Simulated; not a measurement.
# Unstable phonons of BN

BN, orthorhombic, space group Fmm2 (No. 42), with a = 2.490 Å, b = 6.556 Å and c = 4.306 Å. The plot shows phonons computed with LDA by linear response on a 4 × 4 × 4 mesh of wavevectors (a plane-wave cutoff of 420 eV and 12 × 12 × 12 k-points), at the computed lattice constants.

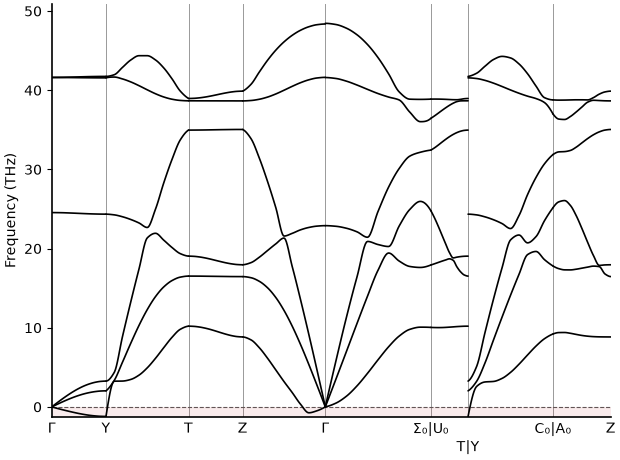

Imaginary frequencies are drawn below zero, as usual. One branch dips below zero; the softest mode has 1.21i THz, at Y. A static lattice of this kind isn't a minimum of the energy with LDA: displacing the atoms along the softest mode lowers it. In it N has 57 % of the kinetic energy. Vibrations at finite temperature, which this calculation leaves out, can still hold such a structure together.

BN normally takes another structure (P6₃/mmc).

Cost of the run (DFPT phonons, LDA, BN, 2 atoms, k-mesh 12×12×12, cutoff 420 eV, q-mesh 4×4×4): 4.4 min of wall time on 4 threads of Arm Neoverse V1, shared host.
